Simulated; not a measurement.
# Al2O3 (R-3c): the host for defect calculations

Aim: the runs on the perfect crystal Al2O3 (R-3c) that a defect calculation needs first.

Calculated with an electronic-structure code; plane-wave PAW DFT, PBEsol; relaxation of the host's cell and atoms, in the first sound run; inputs show where later runs differ.

## (1) The starting structure

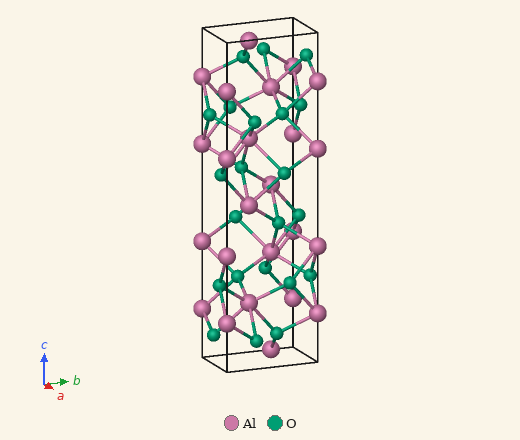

The cell as given, slightly off an axis (aluminium pink, oxygen teal). This picture shows the conventional cell, with its axes. Some periodic images of atoms are drawn too.

## (2) Host cell relaxation

Lattice and positions are set free, within the symmetry that the program keeps.

The input, cell/input.yaml:

```yaml
crystal:
  lattice:
    - [2.4025136, 1.3870919, 4.3720844]
    - [-2.4025136, 1.3870919, 4.3720844]
    - [0.0, -2.7741838, 4.3720844]
  atoms:
    - { symbol: Al, position: [0.647904, 0.647904, 0.647904] }
    - { symbol: Al, position: [0.852096, 0.852096, 0.852096] }
    - { symbol: Al, position: [0.147904, 0.147904, 0.147904] }
    - { symbol: Al, position: [0.352096, 0.352096, 0.352096] }
    - { symbol: O, position: [0.4438545, 0.0561455, 0.75] }
    - { symbol: O, position: [0.9438545, 0.25, 0.5561455] }
    - { symbol: O, position: [0.0561455, 0.75, 0.4438545] }
    - { symbol: O, position: [0.75, 0.4438545, 0.0561455] }
    - { symbol: O, position: [0.25, 0.5561455, 0.9438545] }
    - { symbol: O, position: [0.5561455, 0.9438545, 0.25] }
basis:
  ecutwfc: 420
  xc_grid: 2
hamiltonian:
  xc: pbesol
kpoints:
  mp_grid: { grid: [7, 7, 7] }
scf:
  occupations: { method: fixed }
  max_iter: 100
relax:
  f_tol: 0.005
  max_steps: 60
  cell: {}
output:
  forces: true
  stress: true
checkpoint:
  write: "../cell.run"
  compress: false
  write_wavefunctions: false
  write_every: 100000
```

Started as:

```
> dft run input.yaml --threads 8 --pin off --max-ram 22609MiB --backend cpu --events-out ev --progress --plain --runs-dir out
```

Numbers of over 12 decimals in the logs are rounded to 6 here.

What it wrote:

```text
[... repeated set-up lines and file paths are left out, and long positions are rounded to six places ...]
Engine: dft, aarch64-unknown-linux-gnu
Pseudopotentials: kind: paw
Pseudopotential: Al, paw, valence charge 3, recommended cutoff 420 eV (normal), Al.paw
Pseudopotential: O, paw, valence charge 6, recommended cutoff 420 eV (normal), O.paw
Functional definition: PBEsol
  exchange = pbesol_x
  correlation = pbesol_c
Crystal: 10 atoms, lattice volume = 87.420 Å³
Basis set: ecut = 420 eV, 1707 PW (Γ), exchange–correlation on 72×72×72 points (8 copies of the dense FFT grid, shifted against one another)
Bands: 34, of which v1, the nominal top of the filled ones, is band 24 counted from 1 (23 counted from 0)
Symmetry: 12 space group operations
Space group: R-3c (ITA 167), of the structure as read, at distance tolerance 4.4e-5 Å
k-points: 44 of 343
Non-local potential: Al, projectors of the file, l = 0: 2, l = 1: 2, l = 2: 1
Non-local potential: O, projectors of the file, l = 0: 2, l = 1: 2, l = 2: 1
PAW form: soft (Blöchl's): semilocal exchange-correlation on the pseudo side does not see the compensation charge
PAW frozen core: Al, regenerated for the run's functional, and the local potential with it (the file was generated under x = pbe(κ = 0.804, μ = 0.219515), c = pbe(β = 0.066725))
PAW frozen core: O, regenerated for the run's functional, and the local potential with it (the file was generated under x = pbe(κ = 0.804, μ = 0.219515), c = pbe(β = 0.066725))
PAW one-centre angular grid: Al, 110 points (default); XC on 64 Gauss nodes
PAW one-centre angular grid: O, 110 points (default); XC on 64 Gauss nodes
Initial density: superposition of atomic densities (neutral atoms: chi_scale 0, normalization atom), corrected by the library's trained network
Initial wavefunctions: pseudopotential atomic-orbital guess
Functional: x = pbesol(κ = 0.804, μ = 0.123457), c = pbesol(β = 0.046)
SCF iter   1: F=—  HF=-5478.871218 eV  |F-HF|=—  |Δ(HF+E_count)|=         —  Δρ=1.60e-2  dr2=1.70e-1  ethr=1.77e-3  ⟨swp⟩=5.2  Hψ=5970  notcnv=0  defer=326
preconditioner: auto → Resta (q_TF=auto, 2.469 Å⁻¹)  ε∞=3.6  [insulator: Δε(μ)=5.664 eV  Ē_g=17.047 eV  n_scr=20 (ndim 8)  ℏωp=27.5 eV  f_vac=0.000  ε∞_Penn≈3.6]
SCF iter   2: F=—  HF=-5478.820081 eV  |F-HF|=—  |Δ(HF+E_count)|=   5.11e-2  Δρ=2.05e-3  dr2=1.57e-3  ethr=3.55e-4  ⟨swp⟩=2.6  Hψ=2769  notcnv=0  defer=350
SCF iter   3: F=—  HF=-5478.820249 eV  |F-HF|=—  |Δ(HF+E_count)|=   1.68e-4  Δρ=1.10e-3  dr2=5.56e-4  ethr=3.26e-6  ⟨swp⟩=2.0  Hψ=1737  notcnv=0  defer=308
automatic band count: iteration 3 solves 33 bands in place of 34: the levels show a gap, and the empty bands left out lie too high to hold charge; the band table lists the bands solved (type scf.n_extra_bands for more)
SCF iter   4: F=—  HF=-5478.820319 eV  |F-HF|=—  |Δ(HF+E_count)|=   7.02e-5  Δρ=8.12e-5  dr2=5.01e-6  ethr=1.16e-6  ⟨swp⟩=2.4  Hψ=2173  notcnv=0  defer=300
SCF iter   5: F=—  HF=-5478.820331 eV  |F-HF|=—  |Δ(HF+E_count)|=   1.19e-5  Δρ=1.75e-5  dr2=2.14e-7  ethr=1.04e-8  ⟨swp⟩=2.6  Hψ=2454  notcnv=0  defer=200
SCF iter   6: F=-5478.820331 eV  HF=-5478.820331 eV  |F-HF|=4.58e-9  |Δ(HF+E_count)|=   5.94e-8  Δρ=2.92e-6  dr2=9.98e-9  ethr=2.08e-10  ⟨swp⟩=4.0  Hψ=4531  notcnv=0
SCF 1 converged in 6 iterations: F = -5478.820331 eV  dr2 = 9.98e-9
  greatest PAW one-centre occupation: 0.857 electrons in one spin orbital (limit 2), on the O atom at site 9 (counted from 0), in its partial waves of l = 0
relax step   1: F+E_penalty+E_count = -5478.82033109 eV  Δ(F+E_penalty+E_count) = +0.000e0 eV  max|allowed force component| = 4.971e-2 eV/Å  Δτ_max = 0.0000 Å  P = -4.850 GPa  Ω = 87.420 Å³  (6 SCF iters, dr2 threshold 1.00e-7 eV, accepted)
[... the SCF cycles and remarks between the steps are left out from here to the last step ...]
relax step   2: F+E_penalty+E_count = -5478.84382496 eV  Δ(F+E_penalty+E_count) = -2.349e-2 eV  max|allowed force component| = 2.821e-2 eV/Å  Δτ_max = 0.0021 Å  P = -2.660 GPa  Ω = 86.618 Å³  energy of the carried Pulay correction = +4.597e-3 eV  (5 SCF iters, dr2 threshold 1.00e-6 eV, accepted)
relax step   3: F+E_penalty+E_count = -5478.85709568 eV  Δ(F+E_penalty+E_count) = -1.327e-2 eV  max|allowed force component| = 3.007e-2 eV/Å  Δτ_max = 0.0006 Å  P = +0.049 GPa  Ω = 85.677 Å³  energy of the carried Pulay correction = +1.005e-2 eV  (5 SCF iters, dr2 threshold 1.00e-6 eV, accepted)
relax step   4: F+E_penalty+E_count = -5478.85714019 eV  Δ(F+E_penalty+E_count) = -4.451e-5 eV  max|allowed force component| = 1.533e-2 eV/Å  Δτ_max = 0.0008 Å  P = +0.008 GPa  Ω = 85.686 Å³  energy of the carried Pulay correction = +9.997e-3 eV  (4 SCF iters, dr2 threshold 5.65e-8 eV, accepted)
relax step   5: F+E_penalty+E_count = -5478.85713552 eV  Δ(F+E_penalty+E_count) = +4.671e-6 eV  max|allowed force component| = 4.932e-3 eV/Å  Δτ_max = 0.0007 Å  P = -0.009 GPa  Ω = 85.692 Å³  energy of the carried Pulay correction = +9.965e-3 eV  (4 SCF iters, dr2 threshold 1.47e-8 eV, accepted)
relax step   6: F+E_penalty+E_count = -5478.84826372 eV  Δ(F+E_penalty+E_count) = +8.872e-3 eV  max|allowed force component| = 4.627e-3 eV/Å  Δτ_max = 0.0000 Å  P = -0.205 GPa  Ω = 85.692 Å³  stress off target by 2.09e-1 GPa  SCF on the basis re-selected at this cell (its energy is not comparable with the rows above)  (5 SCF iters)
relax step   7: F+E_penalty+E_count = -5478.84871385 eV  Δ(F+E_penalty+E_count) = -4.501e-4 eV  max|allowed force component| = 2.287e-5 eV/Å  Δτ_max = 0.0003 Å  P = -0.004 GPa  Ω = 85.622 Å³  energy of the carried Pulay correction = +4.012e-4 eV  (4 SCF iters, dr2 threshold 1.09e-7 eV, accepted)
iter 1 solved again at ethr=1.91e-8 eV; its pass at ethr=3.10e-3 eV (dr2=9.16e-6 eV) is discarded
SCF iter   1: F=—  HF=-5478.848232 eV  |F-HF|=—  |Δ(HF+E_count)|=         —  Δρ=1.11e-5  dr2=2.52e-8  ethr=1.91e-8  ⟨swp⟩=3.0  Hψ=9935  notcnv=0  defer=347
SCF iter   2: F=—  HF=-5478.848243 eV  |F-HF|=—  |Δ(HF+E_count)|=   1.03e-5  Δρ=5.10e-6  dr2=7.93e-9  ethr=5.25e-11  ⟨swp⟩=2.0  Hψ=2354  notcnv=0  defer=334
SCF iter   3: F=—  HF=-5478.848243 eV  |F-HF|=—  |Δ(HF+E_count)|=   4.40e-9  Δρ=1.99e-6  dr2=1.46e-9  ethr=1.65e-11  ⟨swp⟩=2.1  Hψ=2149  notcnv=0  defer=334
SCF iter   4: F=—  HF=-5478.848243 eV  |F-HF|=—  |Δ(HF+E_count)|=  8.91e-10  Δρ=3.33e-7  dr2=1.00e-10  ethr=3.04e-12  ⟨swp⟩=3.0  Hψ=2517  notcnv=0  defer=334
SCF iter   5: F=-5478.848243 eV  HF=-5478.848243 eV  |F-HF|=3.64e-12  |Δ(HF+E_count)|=  3.82e-11  Δρ=7.31e-8  dr2=3.20e-12  ethr=1.00e-12  ⟨swp⟩=4.0  Hψ=4574  notcnv=0
SCF 8 converged in 5 iterations: F = -5478.848243 eV  dr2 = 3.20e-12
relax step   8: F+E_penalty+E_count = -5478.84824275 eV  Δ(F+E_penalty+E_count) = +4.711e-4 eV  max|allowed force component| = 4.126e-5 eV/Å  Δτ_max = 0.0000 Å  P = -0.009 GPa  Ω = 85.622 Å³  stress off target by 9.19e-3 GPa  SCF on the basis re-selected at this cell (its energy is not comparable with the rows above)  (5 SCF iters)
basis re-selected at this cell: Δ(F+E_penalty+E_count) = +4.711e-4 eV, ΔP = -0.005 GPa vs the last step (what re-selecting the basis moved, of the pressure what is left beyond the Pulay correction that the steps carried, after the strain that the cell walked [...]
SCF converged after 5 iterations
Free energy (F): -5478.848243 eV
Harris-Foulkes:  -5478.848243 eV  (|F-HF|=3.64e-12)
Internal energy: -5478.848243 eV  (E = F + TS)
E sigma→0 (E₀):  -5478.848243 eV
Fermi energy:    7.540257 eV
--- Per-component energies (eV) ---
  E_band       = 58.003500
  E_kinetic    = 1178.143740
  E_local      = -1978.782719  (includes V_loc(G=0)·N_el)
  E_nonlocal   = 326.503290
  E_hartree    = 728.900893
  E_xc         = -605.825314
  E_vxc        = -692.594705  (∫ρ·V_xc dr)
  E_paw        = -2736.808600  (= ΣΔE_a)
  E_vpaw       = -233.082956  (= ΣTr[D̂ρ^β])
  E_aug_tail   = 0.015146  (compensation charges beyond the density's cutoff)
  E_ewald      = -2391.282962
  E_core_change = 0.288284  (= ΣΔE_core)
  E_smearing   = -0.000000  (= −TS)
  E_closure    = 0.000000  (closes the sum)
  Σ components = -5478.848243   (vs F -5478.848243, Δ=0.00e0)
--- Forces (eV/Å), atoms counted from 1 ---
  atom   1  Al     0.00000000     0.00000000     0.00000657
  atom   2  Al    -0.00000000    -0.00000000    -0.00000657
  atom   3  Al     0.00000000     0.00000000     0.00000657
  atom   4  Al     0.00000000    -0.00000000    -0.00000657
  atom   5  O     -0.00004126    -0.00000000     0.00000000
  atom   6  O     -0.00002063    -0.00003573     0.00000000
  atom   7  O      0.00002063     0.00003573     0.00000000
  atom   8  O      0.00002063    -0.00003573     0.00000000
  atom   9  O     -0.00002063     0.00003573    -0.00000000
  atom  10  O      0.00004126     0.00000000     0.00000000
  max |Σ_I F_I| component: 1.79e-17 eV/Å
--- Stress (GPa, compression-positive) ---
       -0.009185      -0.000000      -0.000000
       -0.000000      -0.009185       0.000000
       -0.000000      -0.000000      -0.007187
  P = ⅓ Tr σ = -0.0085 GPa (-0.085 kbar)
--- Relaxed structure (6 steps of the walk, 6 accepted, 2 SCFs on fresh bases) ---
  F+E_penalty+E_count = -5478.84824275 eV   max|allowed force component| = 4.126e-5 eV/Å   (the final SCF, on the basis selected at the relaxed cell)
  cell:  # Å, volume = 85.6225 Å³
    - [2.386934, 1.378097, 4.338269]
    - [-2.386934, 1.378097, 4.338269]
    - [0, -2.756194, 4.338269]
  atoms:
    - { symbol: Al, position: [0.647921, 0.647921, 0.647921] }
    - { symbol: Al, position: [0.852079, 0.852079, 0.852079] }
    - { symbol: Al, position: [0.147921, 0.147921, 0.147921] }
    - { symbol: Al, position: [0.352079, 0.352079, 0.352079] }
    - { symbol: O, position: [0.444140, 0.055860, 0.75] }
    - { symbol: O, position: [0.944140, 0.250000, 0.555860] }
    - { symbol: O, position: [0.055860, 0.750000, 0.444140] }
    - { symbol: O, position: [0.75, 0.444140, 0.055860] }
    - { symbol: O, position: [0.250000, 0.555860, 0.944140] }
    - { symbol: O, position: [0.555860, 0.944140, 0.250000] }
```

It took 22 s on 8 threads of Arm Neoverse V2, shared host; peak memory 0.51 GiB; 45 s of CPU time.

Step by step:

```csv
step,energy less that of the first step (eV),largest force component (eV/Å),pressure (GPa),volume (Å³)
1,0.0000,0.0497,-4.85,87.42
2,-0.0235,0.0282,-2.66,86.62
3,-0.0368,0.0301,0.05,85.68
4,-0.0368,0.0153,0.01,85.69
5,-0.0368,0.0049,-0.01,85.69
6,-0.0279,0.0046,-0.20,85.69
7,-0.0284,0.0000,0.00,85.62
8*,-0.0279,0.0000,-0.01,85.62
```

Relaxation steps marked * repeat the geometry before them on a plane-wave basis chosen anew for their cell, so energy and pressure can jump there. The log counts 2 steps on a newly chosen plane-wave basis, not all of them marked here; energy and pressure can jump at such steps.

Forces are held to the 12 operations that the run works with; a distortion that breaks them can't arise in this run.

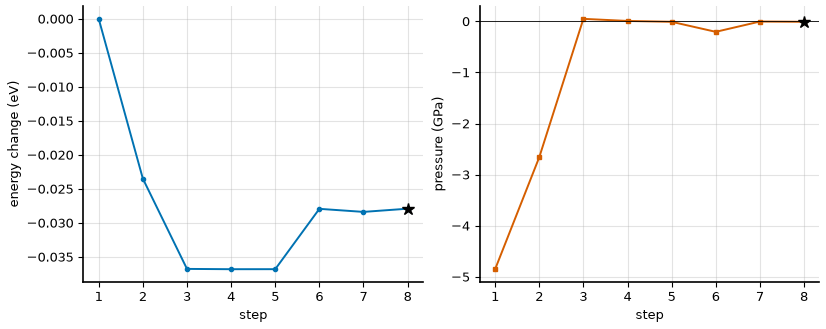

Energy and pressure along the relaxation. Stars mark steps on a basis chosen anew.

```csv
"conventional cell, symmetrised",before,after,change
a (Å),4.805,4.774,-0.6 %
b (Å),4.805,4.774,-0.6 %
c (Å),13.116,13.015,-0.8 %
volume (Å³/atom),8.74,8.56,-2.1 %
```

Numbers from this step:

- pressure: -0.008519 GPa

The relaxation ends with a largest force component of 4.1e-5 eV/Å and a pressure of -0.01 GPa.

## (3) Dielectric tensors of the host

The response to a uniform electric field gives the electronic dielectric tensor.

This step: plane-wave PAW DFPT, PBEsol; dielectric tensors, Born charges and zone-centre modes of the host.

The input, eps/input.yaml:

```yaml
crystal:
  lattice:
    - [2.3869337137, 1.3780968221, 4.3382690299]
    - [-2.3869337137, 1.3780968221, 4.3382690299]
    - [0.0, -2.7561936443, 4.3382690299]
  atoms:
    - { symbol: Al, position: [0.6479208861, 0.6479208861, 0.6479208861] }
    - { symbol: Al, position: [0.8520791139, 0.8520791139, 0.8520791139] }
    - { symbol: Al, position: [0.1479208861, 0.1479208861, 0.1479208861] }
    - { symbol: Al, position: [0.3520791139, 0.3520791139, 0.3520791139] }
    - { symbol: O, position: [0.4441402346, 0.0558597654, 0.75] }
    - { symbol: O, position: [0.9441402346, 0.25, 0.5558597654] }
    - { symbol: O, position: [0.0558597654, 0.75, 0.4441402346] }
    - { symbol: O, position: [0.75, 0.4441402346, 0.0558597654] }
    - { symbol: O, position: [0.25, 0.5558597654, 0.9441402346] }
    - { symbol: O, position: [0.5558597654, 0.9441402346, 0.25] }
basis:
  ecutwfc: 420
hamiltonian:
  xc: pbesol
kpoints:
  mp_grid: { grid: [6, 6, 6] }
scf:
  occupations: { method: fixed }
  max_iter: 100
phonons:
  method: dfpt
  dielectric: true
  rigid_motions: translations
```

What it wrote:

```text
[...]
Crystal: 10 atoms, lattice volume = 85.622 Å³
Basis set: ecut = 420 eV, 1653 PW (Γ), exchange–correlation on 72×72×72 points (8 copies of the dense FFT grid, shifted against one another)
Bands: 34, of which v1, the nominal top of the filled ones, is band 24 counted from 1 (23 counted from 0)
Symmetry: 12 space group operations
k-points: 112 of 216 (irreducible under 1 space group operation, time reversal used)
[...]
SCF iter   1: F=—  HF=-5478.899070 eV  |F-HF|=—  |Δ(HF+E_count)|=         —  Δρ=1.61e-2  dr2=1.68e-1  ethr=1.77e-3  ⟨swp⟩=5.1  Hψ=15355  notcnv=0  defer=827
[...]
SCF iter   8: F=-5478.848116 eV  HF=-5478.848116 eV  |F-HF|=9.09e-13  |Δ(HF+E_count)|=  1.20e-10  Δρ=1.02e-7  dr2=7.19e-12  ethr=1.00e-12  ⟨swp⟩=15.5  Hψ=26430  notcnv=0
SCF 1 converged in 8 iterations: F = -5478.848116 eV  dr2 = 7.19e-12
[...]
NSCF: frozen V_eff on 6 k-points
DFPT response loops at Γ: preconditioner auto → none (the input reference at scf.mixing.eps_inf says where Resta's filter doesn't serve); β = 0.50; Broyden in place of MSR1
SCF converged after 8 iterations
Free energy (F): -5478.848116 eV
[...]
Internal energy: -5478.848116 eV  (E = F + TS)
E sigma→0 (E₀):  -5478.848116 eV
Fermi energy:    7.540257 eV
[...]
--- Band table (eV; the first three rows and the last of 112) ---
[...]
[... further k-points left out ...]
--- Phonons (Γ-DFPT): 5 representative perturbations + reference, on 112 of 216 k-points (Σ response iterations 18) ---
  k mesh reduced under 1 symmetry operation, with k and −k counted as one. Each operation leaves every solved perturbation unchanged. A smaller set is not considered because the run solves the response to a homogeneous field
  ASR residual: 4.403e-5 → 0.000e0 eV/Å²; symmetrization residual: 3.577e-5 eV/Å²
  ASR residual per site (eV/Å²): 1.95e-5 1.95e-5 1.95e-5 1.95e-5 4.40e-5 4.40e-5 4.40e-5 4.40e-5 4.40e-5 4.40e-5
  Γ frequencies (cm⁻¹): 0.00 0.00 0.00 297.49 363.68 363.68 376.61 376.61 383.42 405.35 420.41 420.41 424.97 424.97 433.50 433.50 514.15 556.37 556.37 561.85 561.85 567.45 589.11 613.94 613.94 624.27 673.96 729.12 729.12 730.73
  ε∞ (high-frequency dielectric tensor):
        3.295622     0.000000    -0.000000
       -0.000000     3.295622     0.000000
        0.000000     0.000000     3.257177
  ε⁰ (static dielectric tensor: ions relaxed, cell fixed):
        9.716992     0.000000    -0.000000
        0.000000     9.716992    -0.000000
       -0.000000    -0.000000    11.805429
  ε⁰ − ε∞ (ionic part):
        6.421370     0.000000    -0.000000
        0.000000     6.421370    -0.000000
       -0.000000    -0.000000     8.548252
  softest optical mode at Γ: 297.49 cm⁻¹; the repairs (sum rule, projections) moved no ω² at Γ by more than (4.40 cm⁻¹)²
  Born effective charges Z* (e; rows j = field, columns β = displacement):
    site 0:
         2.98076   -0.03049   -0.00000
         0.03049    2.98076    0.00000
         0.00000    0.00000    2.94701
    site 1:
         2.98076    0.03049    0.00000
        -0.03049    2.98076    0.00000
        -0.00000    0.00000    2.94701
    site 2:
         2.98076    0.03049    0.00000
        -0.03049    2.98076    0.00000
        -0.00000    0.00000    2.94701
    site 3:
         2.98076   -0.03049   -0.00000
         0.03049    2.98076    0.00000
         0.00000    0.00000    2.94701
    site 4:
        -2.08820   -0.00000    0.00000
        -0.00000   -1.88614    0.27217
        -0.00000    0.36582   -1.96467
    site 5:
        -1.93666   -0.08749    0.23570
        -0.08749   -2.03769   -0.13608
         0.31681   -0.18291   -1.96467
    site 6:
        -1.93666   -0.08749    0.23570
        -0.08749   -2.03769   -0.13608
         0.31681   -0.18291   -1.96467
    site 7:
        -1.93666    0.08749   -0.23570
         0.08749   -2.03769   -0.13608
        -0.31681   -0.18291   -1.96467
    site 8:
        -1.93666    0.08749   -0.23570
         0.08749   -2.03769   -0.13608
        -0.31681   -0.18291   -1.96467
    site 9:
        -2.08820   -0.00000    0.00000
        -0.00000   -1.88614    0.27217
         0.00000    0.36582   -1.96467
  Z* charge neutrality: 6.913e-5 e pre-enforcement
  k-mesh period / interband length: 28.6 Å / 1.27 Å = 22.49 at k = (0.0000, 0.0000, 0.0000), direct gap 6.030 eV — 14 or more, which is no proof of convergence
  optical modes at Γ without the LO–TO term, one row a degenerate level:
      ω (cm⁻¹)  modes    IR ((D/Å)²/amu)
        297.49      1             0.0000
[...]
optical modes at Γ + LO–TO along q̂ = [1.0000, 0.0000, 0.0000]:
      ω (cm⁻¹)  modes    IR ((D/Å)²/amu)
[...]
optical modes at Γ + LO–TO along q̂ = [0.0000, 1.0000, 0.0000]:
      ω (cm⁻¹)  modes    IR ((D/Å)²/amu)
[...]
optical modes at Γ + LO–TO along q̂ = [0.0000, 0.0000, 1.0000]:
      ω (cm⁻¹)  modes    IR ((D/Å)²/amu)
[...]
433.50      2             0.0000
        487.07      1             2.0577
        514.15      1             0.0000
        556.37      2            81.2406
        561.85      2             0.0000
        589.11      1             0.0000
        613.94      2             7.1723
        624.27      1             0.0000
        673.96      1             0.0000
        729.12      2             0.0000
        730.73      1             0.0000
        850.41      1            62.2010
```

Wall time 83 s (8 threads); peak memory 1.5 GiB.

The column dr2 measures how far the density is from self-consistency, as an energy; F and HF (Harris–Foulkes) agree once it is small.

Electronic dielectric tensor:

```
3.30 0.00 0.00
0.00 3.30 0.00
0.00 0.00 3.26
```

Static dielectric tensor:

```
 9.72  0.00  0.00
 0.00  9.72  0.00
 0.00  0.00 11.81
```

The principal values of the electronic dielectric tensor are 3.26, 3.30 and 3.30. The principal values of the static dielectric tensor are 9.72, 9.72 and 11.81.

[end of part 1 of 3]

[Logs are printed without paths, hosts, clocks, repeated set-up lines and the standing remarks that a program may print on its own settings, such as how far it seeks lower states.]

[Hosts, paths, dates, database ids (printed as entryN), source tags and the programs' standing remarks are cut or masked in the printed files.]

[Runs of the host that timed out are not shown.]

[For some hosts the program warned that the k-mesh of the response run may be too coarse for force constants and the static dielectric constant; such warnings are not always shown.]
